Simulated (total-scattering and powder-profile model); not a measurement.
# How small crystallites broaden the lines of CoC₂H₄O₆

CoC₂H₄O₆ in the monoclinic space group C2/c, with a = 11.707 Å, b = 5.449 Å, c = 9.648 Å and β = 126.2°. The lines were simulated for Cu Kα₁ and Kα₂ radiation with everything equal but the crystallites: large ones, ones of 30 nm and 8 nm, and ones with a microstrain of 0.4 %. The left panel shows the shape that the simulation gives one line, without its neighbours; the right one shows the widths of all lines. All widths are those of the Kα₁ line alone; the Kα₂ line beside it widens the peak that is measured.

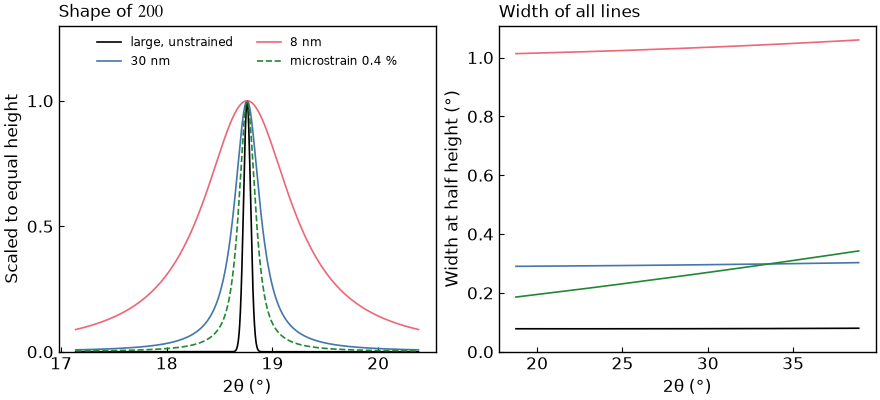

(200) at 18.8° is 0.078° wide for large, unstrained crystallites, which is the instrument's share, and 1.013° for crystallites of 8 nm. Scherrer's formula D = 0.9λ/(β cos θ), with the difference of 0.935° as β, gives 8.6 nm, close to the 8 nm put in. Microstrain, a spread of the lattice constants, broadens lines by 4ε tan θ and so acts most at high angles (0.186° to 0.343° wide over this range at 0.4 %), while the size broadens them by 1/cos θ, nearly evenly at low angles. That difference tells the two apart.
